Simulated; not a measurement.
C2H3F3O: molecular dynamics (part 1 of 2)

The run: molecular dynamics of C2H3F3O, SMILES FCOC(F)F. Method and program: RKS BLYP/def2-SVP.

The geometry comes from this level: PBE0-D4/def2-TZVP. Figures and captions count atoms from 1; the log counts them from 0 in places.

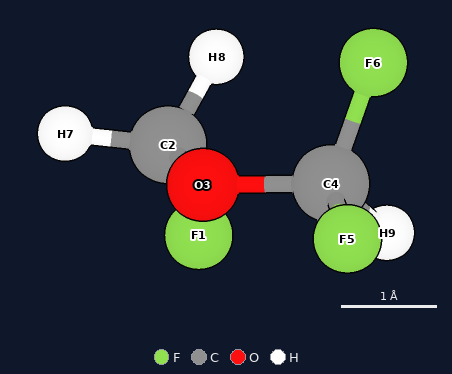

*The input geometry (ball-and-stick view, seen at a tilt; atoms are numbered from 1 in the order of the input).*

Bond lengths as drawn: C–F 1.33 to 1.37 Å, C–H 1.09 Å and C–O 1.37 to 1.38 Å.

## Input
```yaml
crystal:
  periodic: [false, false, false]
  atoms:
    - {symbol: F, position_ang: [-0.182871, -1.919336, -0.054184]}
    - {symbol: C, position_ang: [0.727245, -0.928087, 0.211328]}
    - {symbol: O, position_ang: [0.492921, 0.169984, -0.599264]}
    - {symbol: C, position_ang: [-0.612869, 0.908196, -0.275928]}
    - {symbol: F, position_ang: [-0.768998, 1.809662, -1.243573]}
    - {symbol: F, position_ang: [-0.409146, 1.573749, 0.885500]}
    - {symbol: H, position_ang: [1.722162, -1.292061, -0.041710]}
    - {symbol: H, position_ang: [0.641771, -0.676199, 1.272217]}
    - {symbol: H, position_ang: [-1.521514, 0.307789, -0.171585]}
basis:
  gaussian: {orbitals: def2-SVP}
hamiltonian: {xc: {name: BLYP}}
md: {timestep: 0.5 fs, n_steps: 30, ensemble: nvt_langevin, temperature: 300, initial_velocities: maxwell_boltzmann, friction: 0.01, seed: 543}
```

Command:
```bash
dft run in.yaml --threads 4 --pin off --events-out ev --progress --plain --max-ram 10444MiB
```

## What the program printed
```
Functional definition: BLYP
  name "BLYP"
  cite "Becke, Phys. Rev. A 38, 3098 (1988) doi:10.1103/PhysRevA.38.3098"
  cite "Lee, Yang & Parr, Phys. Rev. B 37, 785 (1988) doi:10.1103/PhysRevB.37.785"
  parameter beta = 0.0042
  parameter a = 0.04918
  parameter b = 0.132
  parameter c = 0.2533
  parameter d = 0.349
  exchange = b88_x(beta = beta)
  correlation = lyp_c(a = a, b = b, c = c, d = d)
1077 factors; their error is unknown
mean field evaluation 1: about -12304.7586 eV, gradient 4.9e1 eV
mean field evaluation 2: about -12299.6655 eV, gradient 7.5e1 eV
mean field evaluation 4: about -12308.8363 eV, gradient 3.8e0 eV
mean field evaluation 8: about -12308.7862 eV, gradient 2.0e-1 eV
mean field evaluation 16: about -12308.7863 eV, gradient 1.1e-5 eV
mean field -12308.78632627 eV, -452.3395542955 hartree, gradient 1.1e-5 eV, S^2 0.000000; 0 other end points of the search recorded, 0 dependent functions left out
the calculation of the forces begins
reference -12308.78655531 eV, -452.3395627123 hartree; 25, 25 occupied and 74, 74 virtual orbitals, 1077 factors
md step     0: t =     0.00 fs  T =   266.7 K  F+E_penalty+E_count = -12308.78632627 eV  E_kin = 0.310224 eV  (28 SCF iters)
these checks for a lower state are left out or cut short: starts, cluster_reference, orbital_swaps, neighbouring_geometries, increment
1077 factors; their error is unknown
mean field -12308.79318202 eV, -452.3398062396 hartree, gradient 1.6e-5 eV, S^2 0.000000; 0 other end points of the search recorded, 0 dependent functions left out
the calculation of the forces begins
reference -12308.79341101 eV, -452.3398146549 hartree; 25, 25 occupied and 74, 74 virtual orbitals, 1077 factors
md step     1: t =     0.50 fs  T =   265.6 K  F+E_penalty+E_count = -12308.79318202 eV  E_kin = 0.309038 eV  (30 SCF iters)
[... from here on the SCF iterations and repeated set-up lines of each step are left out, up to the last step ...]
md step     2: t =     1.00 fs  T =   274.1 K  F+E_penalty+E_count = -12308.79277104 eV  E_kin = 0.318836 eV  (30 SCF iters)
md step     3: t =     1.50 fs  T =   271.7 K  F+E_penalty+E_count = -12308.78318946 eV  E_kin = 0.316119 eV  (30 SCF iters)
md step     4: t =     2.00 fs  T =   254.4 K  F+E_penalty+E_count = -12308.76446621 eV  E_kin = 0.295926 eV  (31 SCF iters)
md step     5: t =     2.50 fs  T =   232.7 K  F+E_penalty+E_count = -12308.73899659 eV  E_kin = 0.270718 eV  (31 SCF iters)
md step     6: t =     3.00 fs  T =   206.2 K  F+E_penalty+E_count = -12308.71028808 eV  E_kin = 0.239903 eV  (30 SCF iters)
md step     7: t =     3.50 fs  T =   183.9 K  F+E_penalty+E_count = -12308.68106541 eV  E_kin = 0.213920 eV  (30 SCF iters)
md step     8: t =     4.00 fs  T =   162.8 K  F+E_penalty+E_count = -12308.65271573 eV  E_kin = 0.189424 eV  (31 SCF iters)
md step     9: t =     4.50 fs  T =   153.1 K  F+E_penalty+E_count = -12308.62773284 eV  E_kin = 0.178148 eV  (30 SCF iters)
md step    10: t =     5.00 fs  T =   126.3 K  F+E_penalty+E_count = -12308.61042627 eV  E_kin = 0.146881 eV  (31 SCF iters)
md step    11: t =     5.50 fs  T =   114.6 K  F+E_penalty+E_count = -12308.60291455 eV  E_kin = 0.133341 eV  (30 SCF iters)
md step    12: t =     6.00 fs  T =   111.3 K  F+E_penalty+E_count = -12308.60504746 eV  E_kin = 0.129430 eV  (31 SCF iters)
md step    13: t =     6.50 fs  T =   123.7 K  F+E_penalty+E_count = -12308.61320665 eV  E_kin = 0.143940 eV  (31 SCF iters)
md step    14: t =     7.00 fs  T =   141.6 K  F+E_penalty+E_count = -12308.62396946 eV  E_kin = 0.164785 eV  (30 SCF iters)
md step    15: t =     7.50 fs  T =   158.4 K  F+E_penalty+E_count = -12308.63635268 eV  E_kin = 0.184224 eV  (31 SCF iters)
md step    16: t =     8.00 fs  T =   167.8 K  F+E_penalty+E_count = -12308.64732745 eV  E_kin = 0.195190 eV  (30 SCF iters)
md step    17: t =     8.50 fs  T =   179.2 K  F+E_penalty+E_count = -12308.65645643 eV  E_kin = 0.208510 eV  (30 SCF iters)
md step    18: t =     9.00 fs  T =   179.0 K  F+E_penalty+E_count = -12308.66550961 eV  E_kin = 0.208264 eV  (28 SCF iters)
md step    19: t =     9.50 fs  T =   181.4 K  F+E_penalty+E_count = -12308.67744554 eV  E_kin = 0.211012 eV  (30 SCF iters)
md step    20: t =    10.00 fs  T =   205.7 K  F+E_penalty+E_count = -12308.69544574 eV  E_kin = 0.239324 eV  (31 SCF iters)
md step    21: t =    10.50 fs  T =   213.2 K  F+E_penalty+E_count = -12308.71740165 eV  E_kin = 0.248022 eV  (30 SCF iters)
md step    22: t =    11.00 fs  T =   234.2 K  F+E_penalty+E_count = -12308.73962373 eV  E_kin = 0.272494 eV  (31 SCF iters)
md step    23: t =    11.50 fs  T =   257.1 K  F+E_penalty+E_count = -12308.75815102 eV  E_kin = 0.299153 eV  (31 SCF iters)
md step    24: t =    12.00 fs  T =   258.7 K  F+E_penalty+E_count = -12308.76878867 eV  E_kin = 0.301004 eV  (31 SCF iters)
md step    25: t =    12.50 fs  T =   251.7 K  F+E_penalty+E_count = -12308.77023989 eV  E_kin = 0.292859 eV  (31 SCF iters)
md step    26: t =    13.00 fs  T =   254.1 K  F+E_penalty+E_count = -12308.76260583 eV  E_kin = 0.295624 eV  (31 SCF iters)
md step    27: t =    13.50 fs  T =   230.2 K  F+E_penalty+E_count = -12308.74813765 eV  E_kin = 0.267796 eV  (30 SCF iters)
md step    28: t =    14.00 fs  T =   202.4 K  F+E_penalty+E_count = -12308.73023012 eV  E_kin = 0.235479 eV  (30 SCF iters)
md step    29: t =    14.50 fs  T =   190.8 K  F+E_penalty+E_count = -12308.71151314 eV  E_kin = 0.221923 eV  (30 SCF iters)
these checks for a lower state are left out or cut short: starts, cluster_reference, orbital_swaps, neighbouring_geometries, increment
1077 factors; their error is unknown
mean field -12308.69484511 eV, -452.3361924247 hartree, gradient 1.6e-5 eV, S^2 0.000000; 0 other end points of the search recorded, 0 dependent functions left out
the calculation of the forces begins
reference -12308.69507427 eV, -452.3362008463 hartree; 25, 25 occupied and 74, 74 virtual orbitals, 1077 factors
1077 factors; their error is unknown
mean field evaluation 256: about -12308.7668 eV, gradient 1.1e-1 eV
mean field -12308.69484511 eV, -452.3361924247 hartree, gradient 1.6e-5 eV, S^2 0.000000; 1 other end points of the search recorded, 0 dependent functions left out
the calculation of the forces begins
reference -12308.69507427 eV, -452.3362008463 hartree; 25, 25 occupied and 74, 74 virtual orbitals, 1077 factors
md step    30: t =    15.00 fs  T =   181.8 K  F+E_penalty+E_count = -12308.69484511 eV  E_kin = 0.211536 eV  (28 SCF iters)
```

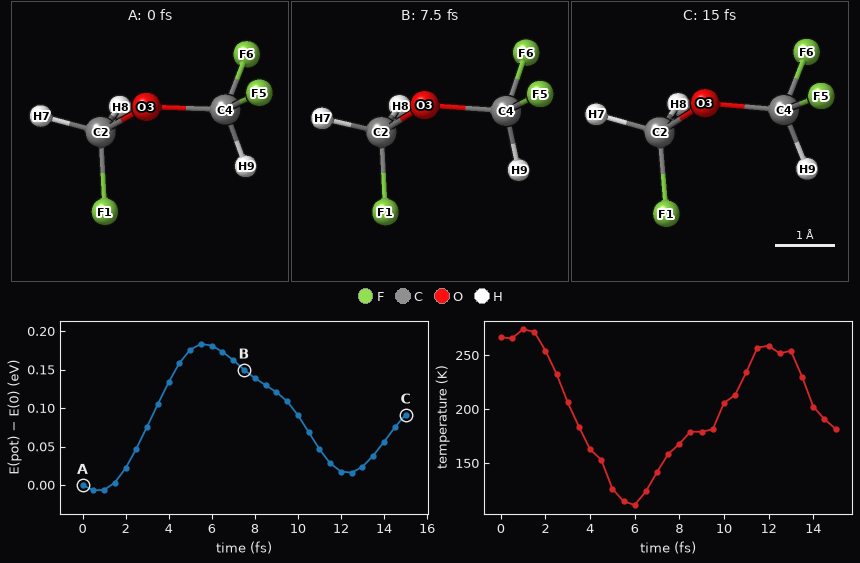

*Frames of the molecular dynamics (ball-and-stick, seen at a tilt) above the curves, on which the letters mark them.*

The trajectory kept here has 31 frames over 15 fs. The temperature starts at 267 K, ranges from 111 to 274 K and averages 209 K over the second half. The potential energy ends 0.091 eV above its first value. After an unweighted best fit of the last frame on the first, the root-mean-square displacement is 0.07 Å, and H7 has moved furthest (0.11 Å).

```
Total energy: -12308.69507427 eV, -452.3362008463 hartree
Atom 0 at    -0.221811    -1.918000    -0.122584 Å, force     0.568582     0.415810     0.394080 eV/Å
Atom 1 at     0.737112    -0.958196     0.221270 Å, force     0.544480    -0.001403     0.147024 eV/Å
Atom 2 at     0.552589     0.208966    -0.598628 Å, force     0.107985    -1.122376     0.521100 eV/Å
Atom 3 at    -0.592449     0.891640    -0.270762 Å, force    -0.870517     1.216699    -0.126144 eV/Å
Atom 4 at    -0.818554     1.814306    -1.268502 Å, force     0.383664    -0.340110     0.558578 eV/Å
Atom 5 at    -0.374056     1.585136     0.931032 Å, force    -0.343290    -0.362265    -0.662621 eV/Å
Atom 6 at     1.783810    -1.366545     0.065566 Å, force    -0.766162     0.335549    -0.443724 eV/Å
Atom 7 at     0.689727    -0.694881     1.323933 Å, force    -0.513398    -0.151778    -0.654669 eV/Å
Atom 8 at    -1.560605     0.301882    -0.191411 Å, force     0.888655     0.009874     0.266376 eV/Å
Dipole moment:     0.117988    -0.297840     0.233928 e Å
```

## Trajectory as extended XYZ (Å, eV, eV/Å), 31 frames, from step=0 to step=30
```
9
Properties=species:S:1:pos:R:3:forces:R:3 step=0 time_fs=0.0 energy=-12308.78633 temperature=266.7
F    -0.1829   -1.9193   -0.0542   -0.5179  -0.6286  -0.0967
C     0.7272   -0.9281    0.2113   -0.0077  -0.2045  -0.0471
O     0.4929    0.1700   -0.5993    0.6066   0.0842  -0.5220
C    -0.6129    0.9082   -0.2759   -0.1670   0.0776  -0.0797
F    -0.7690    1.8097   -1.2436   -0.1831   0.6406  -0.7813
F    -0.4091    1.5737    0.8855    0.1121   0.4267   0.9226
H     1.7222   -1.2921   -0.0417    0.6503  -0.1634  -0.0803
H     0.6418   -0.6762    1.2722    0.0291   0.1903   0.6089
H    -1.5215    0.3078   -0.1716   -0.5223  -0.4229   0.0757
9
Properties=species:S:1:pos:R:3:forces:R:3 step=1 time_fs=0.5 energy=-12308.79318 temperature=265.6
F    -0.1819   -1.9180   -0.0570   -0.6026  -0.6878  -0.0692
C     0.7256   -0.9293    0.2144    0.1662  -0.1649  -0.1901
O     0.4950    0.1694   -0.5983    0.4712   0.2078  -0.4888
C    -0.6152    0.9090   -0.2775   -0.1624  -0.1704   0.0556
F    -0.7708    1.8098   -1.2431   -0.2146   0.6306  -0.7785
F    -0.4072    1.5738    0.8870    0.0380   0.3806   0.8179
H     1.7190   -1.2901   -0.0619    0.5796  -0.1521   0.0718
H     0.6402   -0.6776    1.2776    0.0710   0.1532   0.5289
H    -1.5213    0.2908   -0.1713   -0.3464  -0.1971   0.0524
9
Properties=species:S:1:pos:R:3:forces:R:3 step=2 time_fs=1.0 energy=-12308.79277 temperature=274.1
F    -0.1811   -1.9168   -0.0597   -0.6796  -0.7360  -0.0399
C     0.7240   -0.9306    0.2173    0.3418  -0.1177  -0.2829
O     0.4974    0.1691   -0.5972    0.3375   0.3191  -0.4577
C    -0.6174    0.9098   -0.2791   -0.1960  -0.4349   0.2016
F    -0.7726    1.8101   -1.2427   -0.2446   0.6181  -0.7720
F    -0.4050    1.5739    0.8888   -0.0376   0.3312   0.7053
H     1.7161   -1.2886   -0.0816    0.4966  -0.1357   0.2293
H     0.6383   -0.6778    1.2845    0.1157   0.0986   0.3927
H    -1.5224    0.2729   -0.1709   -0.1339   0.0573   0.0235
9
Properties=species:S:1:pos:R:3:forces:R:3 step=3 time_fs=1.5 energy=-12308.78319 temperature=271.7
F    -0.1806   -1.9157   -0.0623   -0.7534  -0.7768  -0.0120
C     0.7224   -0.9319    0.2200    0.5347  -0.0729  -0.3522
O     0.5000    0.1692   -0.5962    0.2054   0.4162  -0.4242
C    -0.6194    0.9104   -0.2807   -0.2274  -0.6858   0.3487
F    -0.7745    1.8103   -1.2422   -0.2747   0.6011  -0.7614
F    -0.4026    1.5742    0.8908   -0.1129   0.2782   0.5886
H     1.7137   -1.2880   -0.1009    0.3934  -0.1098   0.3930
H     0.6363   -0.6776    1.2921    0.1604   0.0368   0.2268
H    -1.5238    0.2548   -0.1700    0.0745   0.3129  -0.0073
9
Properties=species:S:1:pos:R:3:forces:R:3 step=4 time_fs=2.0 energy=-12308.76447 temperature=254.4
F    -0.1801   -1.9148   -0.0650   -0.8239  -0.8136   0.0135
C     0.7206   -0.9331    0.2224    0.7592  -0.0386  -0.4110
O     0.5027    0.1692   -0.5955    0.0718   0.5132  -0.3880
C    -0.6214    0.9111   -0.2820   -0.2164  -0.9134   0.4770
F    -0.7763    1.8107   -1.2418   -0.3036   0.5812  -0.7449
F    -0.4003    1.5745    0.8929   -0.1858   0.2274   0.4750
H     1.7124   -1.2875   -0.1197    0.2578  -0.0738   0.5656
H     0.6341   -0.6772    1.3001    0.2031  -0.0268   0.0451
H    -1.5239    0.2371   -0.1695    0.2379   0.5445  -0.0325
9
Properties=species:S:1:pos:R:3:forces:R:3 step=5 time_fs=2.5 energy=-12308.73900 temperature=232.7
F    -0.1797   -1.9142   -0.0676   -0.8821  -0.8378   0.0423
C     0.7188   -0.9341    0.2249    0.9973  -0.0255  -0.4825
O     0.5056    0.1691   -0.5948   -0.0656   0.6104  -0.3500
C    -0.6237    0.9118   -0.2831   -0.1431  -1.0977   0.5842
F    -0.7782    1.8112   -1.2415   -0.3293   0.5593  -0.7251
F    -0.3980    1.5748    0.8949   -0.2565   0.1787   0.3668
H     1.7123   -1.2876   -0.1370    0.1009  -0.0307   0.7405
H     0.6320   -0.6766    1.3081    0.2384  -0.0874  -0.1280
H    -1.5224    0.2212   -0.1695    0.3400   0.7306  -0.0482
9
Properties=species:S:1:pos:R:3:forces:R:3 step=6 time_fs=3.0 energy=-12308.71029 temperature=206.2
F    -0.1797   -1.9139   -0.0703   -0.9257  -0.8460   0.0758
C     0.7173   -0.9349    0.2274    1.2039  -0.0278  -0.5734
O     0.5087    0.1690   -0.5941   -0.1988   0.7019  -0.3067
C    -0.6259    0.9123   -0.2839   -0.0318  -1.2328   0.6676
F    -0.7802    1.8117   -1.2414   -0.3509   0.5291  -0.6963
F    -0.3958    1.5750    0.8970   -0.3204   0.1344   0.2667
H     1.7118   -1.2877   -0.1523   -0.0289   0.0029   0.8977
H     0.6311   -0.6768    1.3156    0.2604  -0.1361  -0.2718
H    -1.5193    0.2072   -0.1693    0.3922   0.8744  -0.0596
9
Properties=species:S:1:pos:R:3:forces:R:3 step=7 time_fs=3.5 energy=-12308.68107 temperature=183.9
F    -0.1798   -1.9135   -0.0731   -0.9603  -0.8452   0.1129
C     0.7159   -0.9356    0.2299    1.3819  -0.0314  -0.6776
O     0.5118    0.1690   -0.5936   -0.3266   0.7806  -0.2550
C    -0.6280    0.9126   -0.2843    0.1078  -1.3169   0.7195
F    -0.7823    1.8120   -1.2413   -0.3703   0.4931  -0.6587
F    -0.3939    1.5753    0.8989   -0.3774   0.0950   0.1783
H     1.7108   -1.2876   -0.1660   -0.1281   0.0242   1.0352
H     0.6315   -0.6772    1.3222    0.2698  -0.1763  -0.3893
H    -1.5152    0.1953   -0.1690    0.4031   0.9767  -0.0653
9
Properties=species:S:1:pos:R:3:forces:R:3 step=8 time_fs=4.0 energy=-12308.65272 temperature=162.8
F    -0.1802   -1.9132   -0.0761   -0.9834  -0.8358   0.1517
C     0.7144   -0.9361    0.2325    1.5267  -0.0338  -0.7924
O     0.5147    0.1692   -0.5934   -0.4437   0.8405  -0.1987
C    -0.6300    0.9126   -0.2847    0.2664  -1.3596   0.7616
F    -0.7842    1.8121   -1.2415   -0.3895   0.4598  -0.6212
F    -0.3919    1.5754    0.9008   -0.4306   0.0584   0.0948
H     1.7094   -1.2870   -0.1774   -0.2029   0.0362   1.1548
H     0.6316   -0.6773    1.3281    0.2726  -0.2099  -0.4827
H    -1.5104    0.1856   -0.1686    0.3844   1.0444  -0.0679
9
Properties=species:S:1:pos:R:3:forces:R:3 step=9 time_fs=4.5 energy=-12308.62773 temperature=153.1
F    -0.1809   -1.9128   -0.0789   -0.9932  -0.8180   0.1911
C     0.7133   -0.9363    0.2352    1.6184  -0.0384  -0.9152
O     0.5174    0.1695   -0.5933   -0.5447   0.8876  -0.1408
C    -0.6320    0.9123   -0.2850    0.4441  -1.3483   0.7914
F    -0.7862    1.8122   -1.2421   -0.4062   0.4154  -0.5709
F    -0.3901    1.5756    0.9029   -0.4794   0.0210   0.0088
H     1.7074   -1.2862   -0.1865   -0.2440   0.0378   1.2526
H     0.6312   -0.6773    1.3331    0.2738  -0.2343  -0.5477
H    -1.5046    0.1776   -0.1677    0.3311   1.0773  -0.0694
9
Properties=species:S:1:pos:R:3:forces:R:3 step=10 time_fs=5.0 energy=-12308.61043 temperature=126.3
F    -0.1817   -1.9123   -0.0817   -0.9904  -0.7951   0.2293
C     0.7126   -0.9365    0.2379    1.6539  -0.0314  -1.0441
O     0.5200    0.1700   -0.5935   -0.6334   0.9154  -0.0758
C    -0.6338    0.9116   -0.2851    0.6463  -1.2754   0.7981
F    -0.7882    1.8124   -1.2428   -0.4196   0.3569  -0.5050
F    -0.3884    1.5760    0.9051   -0.5236  -0.0186  -0.0767
H     1.7049   -1.2850   -0.1923   -0.2433   0.0239   1.3136
H     0.6318   -0.6779    1.3365    0.2657  -0.2455  -0.5726
H    -1.4981    0.1720   -0.1665    0.2445   1.0698  -0.0668
```

Cost: the run behind this (9 atoms in its input) took 22 s (wall time) on 4 threads of Arm Neoverse V2. The host was shared with other jobs. The program was a development build.
